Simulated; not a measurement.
**Al2Cu: phonon calculation**

System: Al2Cu (Fm-3m, 3 atoms in the cell).
Method: DFT PBE, scalar-relativistic, plane waves, PAW, no spin polarisation.

The structure derives from a Materials Project entry. It belongs to a series of runs on one base structure; here: phonons at volume × 1.02. Figures and captions count atoms from 1; the log counts them from 0 in places.

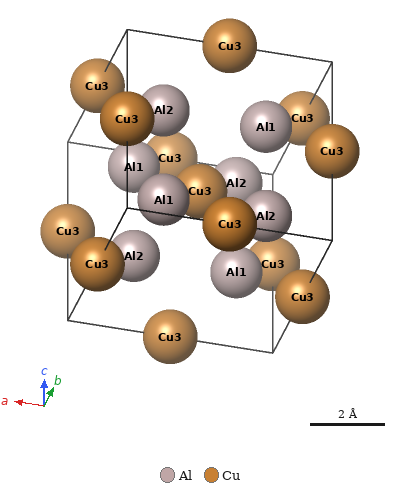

Figure 1. The structure (spheres-only view of the cell 4 times as large as that of the calculation, set on its symmetry axes, seen at an oblique angle; atoms are numbered from 1 in the order of the input).

## Input file
```yaml
crystal:
  lattice:
    - [-2.0588240908, 2.0588240908, 2.9116169517]
    - [2.0588240908, -2.0588240908, 2.9116169517]
    - [2.0588240908, 2.0588240908, -2.9116169517]
  atoms:
    - { symbol: Al, position: [0.75, 0.25, 0.5] }
    - { symbol: Al, position: [0.25, 0.75, 0.5] }
    - { symbol: Cu, position: [0.5, 0.5, 0.0] }
basis:
  ecutwfc: 420
kpoints:
  mp_grid: { grid: [14, 14, 14] }
hamiltonian:
  xc: pbe
scf:
  occupations: { method: fermi_dirac, width: 0.15 }
output:
  eigenvalues: true
phonons:
  method: dfpt
  eigenvectors: true
```

Command:
```bash
dft run input.yaml --threads 1 --pin off --max-ram 3072MiB --backend cpu --events-out ev --progress --plain --runs-dir out
```

## What the program printed
```
zone centre: on kpoints.mp_grid the ground state, and the responses unless they are solved on pairs of k-points, stand on 244 of the mesh's 2744 k-points, reduced under 8 symmetry operations, with k and −k counted as one. Each operation leaves every solved displacement unchanged or reverses it
Engine: dft, x86_64-unknown-linux-gnu
Pseudopotentials: kind: paw
Pseudopotential: Al, paw, valence charge 3, recommended cutoff 420 eV (normal), Al.paw
Pseudopotential: Cu, paw, valence charge 19, recommended cutoff 420 eV (normal), Cu.paw
Functional definition: PBE
  parameter kappa = 0.804
  parameter beta = 0.06672455060314922
  exchange = pbe_x(kappa = kappa, mu = beta*pi^2/3)
  correlation = pbe_c(beta = beta)
Crystal: 3 atoms, lattice volume = 49.367 Å³
Basis set: ecut = 420 eV, 941 PW (Γ), exchange–correlation on 60×60×60 points (8 copies of the dense FFT grid, shifted against one another)
Bands: 17, of which v1, the nominal top of the filled ones, is band 13 counted from 1 (12 counted from 0)
Symmetry: 48 space group operations
k-points: 244 of 2744 (irreducible under 8 space group operations, time reversal used)
Non-local potential: Al, projectors of the file, l = 0: 2, l = 1: 2, l = 2: 1
Non-local potential: Cu, projectors of the file, l = 0: 3, l = 1: 2, l = 2: 3, l = 3: 1
PAW form: soft (Blöchl's): semilocal exchange-correlation on the pseudo side does not see the compensation charge
PAW one-centre angular grid: Al, 110 points (default); XC on 64 Gauss nodes
PAW one-centre angular grid: Cu, 590 points (default); XC on 64 Gauss nodes
Initial density: superposition of atomic densities (neutral atoms: chi_scale 0, normalization atom), corrected by the library's trained network
Initial wavefunctions: pseudopotential atomic-orbital guess
Functional: x = pbe(κ = 0.804, μ = 0.2195149727645171), c = pbe(β = 0.06672455060314922)
SCF iter   1: F=—  HF=-7700.762115 eV  |F-HF|=—  |Δ(HF+E_count)|=         —  Δρ=1.57e-3  dr2=9.06e-4  ethr=1.77e-3  ⟨swp⟩=5.1  Hψ=20537  notcnv=0
preconditioner: auto → Kerker (q_TF=auto, 2.436 Å⁻¹)  [metal: Δε(μ)=0.010 eV  Ē_g=8.156 eV  σ=0.150 eV  W_gap=0.02  n_scr=14 (ndim 8)  ℏωp=21.8 eV  f_vac=0.002  D(μ)=0.88/eV (n_scr^D=0)]
SCF iter   2: F=—  HF=-7700.762418 eV  |F-HF|=—  |Δ(HF+E_count)|=   3.03e-4  Δρ=8.40e-4  dr2=4.15e-4  ethr=3.62e-6  ⟨swp⟩=2.3  Hψ=7874  notcnv=0
SCF iter   3: F=—  HF=-7700.762626 eV  |F-HF|=—  |Δ(HF+E_count)|=   2.08e-4  Δρ=5.50e-4  dr2=1.79e-4  ethr=1.66e-6  ⟨swp⟩=1.8  Hψ=5460  notcnv=0
SCF iter   4: F=—  HF=-7700.762753 eV  |F-HF|=—  |Δ(HF+E_count)|=   1.27e-4  Δρ=1.18e-4  dr2=1.25e-5  ethr=7.18e-7  ⟨swp⟩=2.0  Hψ=6095  notcnv=0
SCF iter   5: F=—  HF=-7700.762760 eV  |F-HF|=—  |Δ(HF+E_count)|=   7.04e-6  Δρ=6.36e-5  dr2=1.66e-6  ethr=5.00e-8  ⟨swp⟩=2.0  Hψ=6185  notcnv=0
SCF iter   6: F=—  HF=-7700.762764 eV  |F-HF|=—  |Δ(HF+E_count)|=   3.79e-6  Δρ=1.52e-5  dr2=6.63e-8  ethr=6.66e-9  ⟨swp⟩=2.2  Hψ=6052  notcnv=0
SCF iter   7: F=—  HF=-7700.762764 eV  |F-HF|=—  |Δ(HF+E_count)|=   5.36e-9  Δρ=5.51e-6  dr2=1.00e-8  ethr=2.65e-10  ⟨swp⟩=1.0  Hψ=4148  notcnv=0
SCF iter   8: F=—  HF=-7700.762764 eV  |F-HF|=—  |Δ(HF+E_count)|=   1.58e-9  Δρ=3.77e-7  dr2=4.76e-11  ethr=4.01e-11  ⟨swp⟩=2.5  Hψ=5575  notcnv=0
SCF iter   9: F=-7700.762764 eV  HF=-7700.762764 eV  |F-HF|=1.82e-12  |Δ(HF+E_count)|=  2.09e-11  Δρ=7.59e-8  dr2=1.58e-12  ethr=1.00e-12  ⟨swp⟩=5.7  Hψ=17055  notcnv=0
SCF 1 converged in 9 iterations: F = -7700.762764 eV  dr2 = 1.58e-12
  greatest PAW one-centre occupation: 1.000 electrons in one spin orbital (limit 2), on the Cu atom at site 2 (counted from 0), in its partial waves of l = 0
```

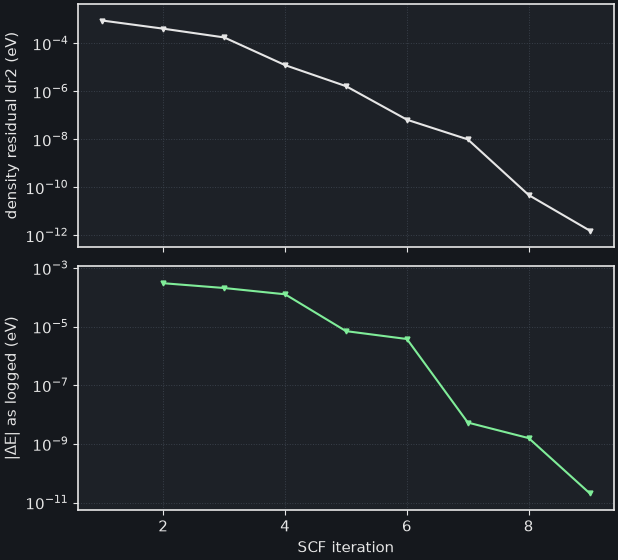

Figure 2. Convergence of the self-consistent field: density residual dr2 and size of the energy change against the SCF iteration. The residual falls at every step.

```
DFPT response loops at Γ: preconditioner auto → Kerker (q_TF=auto, 2.436 Å⁻¹) (partly filled bands, converged f_vac=0.000); β = 1.00, the filter's whole step (`scf.mixing.beta` (0.50) is not read by the response loops under this deck's `scf.mixing.preconditioner`; to damp them name `kerker` or `kerker_dos`, under which they read `scf.mixing.beta`, and type it under 1.00, their step now; both keys bind the ground state too); Broyden in place of MSR1
SCF converged after 9 iterations
Free energy (F): -7700.762764 eV
Harris-Foulkes:  -7700.762764 eV  (|F-HF|=1.82e-12)
Internal energy: -7700.697446 eV  (E = F + TS)
E sigma→0 (E₀):  -7700.730105 eV
Entropy (-TS):   -0.065318 eV (-21.773 meV/atom)
Fermi energy:    8.858565 eV
--- Per-component energies (eV) ---
  E_band       = -501.531036
  E_kinetic    = 344.466844
  E_local      = -5948.937517  (includes V_loc(G=0)·N_el)
  E_nonlocal   = 401.604729
  E_hartree    = 2661.044775
  E_xc         = -169.531430
  E_vxc        = -174.208689  (∫ρ·V_xc dr)
  E_paw        = -2590.589467  (= ΣΔE_a)
  E_vpaw       = -446.546261  (= ΣTr[D̂ρ^β])
  E_aug_tail   = 0.000264  (compensation charges beyond the density's cutoff)
  E_ewald      = -2398.755644
  E_smearing   = -0.065318  (= −TS)
  E_closure    = 0.000000  (closes the sum)
  Σ components = -7700.762764   (vs F -7700.762764, Δ=0.00e0)
--- Band table (eV; the first three rows and the last of 244) ---
  k-point 0: bands = ["-104.8855", "-62.2302", "-62.2302", "-62.2302", "-1.1467", "4.4701", "4.4701", "4.4701", "5.0174", "5.0174", "11.6696", "11.6696", "11.6696", "11.7401", "11.7401", "11.7401", "12.6936"]
  k-point 1: bands = ["-104.8855", "-62.2303", "-62.2302", "-62.2302", "-1.0577", "4.4411", "4.4835", "4.4835", "5.0019", "5.0248", "10.5780", "10.5780", "11.1517", "11.3665", "12.9534", "12.9534", "13.3820"]
  k-point 2: bands = ["-104.8855", "-62.2303", "-62.2303", "-62.2303", "-0.7916", "4.3596", "4.5245", "4.5245", "4.9555", "5.0456", "9.5833", "9.5833", "10.4053", "10.4797", "12.7899", "14.2865", "14.2865"]
  k-point 243: bands = ["-104.8855", "-62.2304", "-62.2303", "-62.2303", "2.7966", "3.1865", "3.8765", "4.9576", "4.9576", "5.1679", "5.2541", "6.9329", "6.9329", "9.0757", "10.4239", "17.7030", "19.1045"]
--- Phonons (Γ-DFPT): 2 representative perturbations + reference, on 244 of 2744 k-points (Σ response iterations 7) ---
  k mesh reduced under 8 symmetry operations, with k and −k counted as one. Each operation leaves every solved displacement unchanged or reverses it
  ASR residual: 5.102e-4 → 0.000e0 eV/Å²; symmetrization residual: 3.946e-6 eV/Å²
  ASR residual per site (eV/Å²): 8.68e-6 8.68e-6 5.10e-4
  Γ frequencies (cm⁻¹): 0.00 0.00 0.00 246.13 246.13 246.13 262.49 262.49 262.49
  non-analytic LO–TO correction: not included (Born effective charges unavailable; polar crystals: no LO–TO splitting at Γ)
```

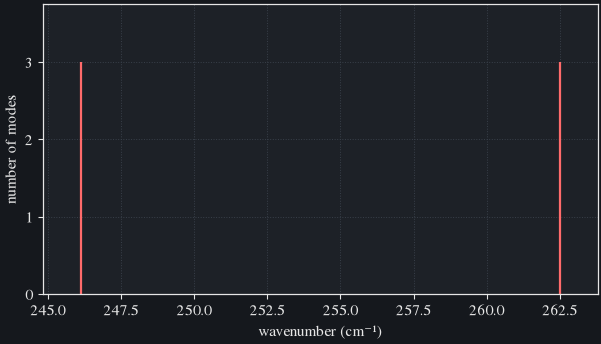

Figure 3. Optical phonons at the zone centre (no LO–TO term); neighbouring modes closer than 3 cm⁻¹ are counted in one stick. 6 modes from 246 to 262 cm⁻¹, none imaginary.

## Key numbers

- outcome: converged
- space group (tolerance 0.01 Å): Fm-3m (225)
- electrons treated: 25
- free energy: −7700.7628 eV
- Fermi energy: 8.859 eV
- gap on the k-point mesh: none (metallic)
- hardware: 1 thread of AMD EPYC (Zen 3), 32 GiB of memory available, shared host
- wall time: 54 s
- peak memory: 0.93 GiB

## Notes

Results for this metal are sensitive to the k-point mesh.
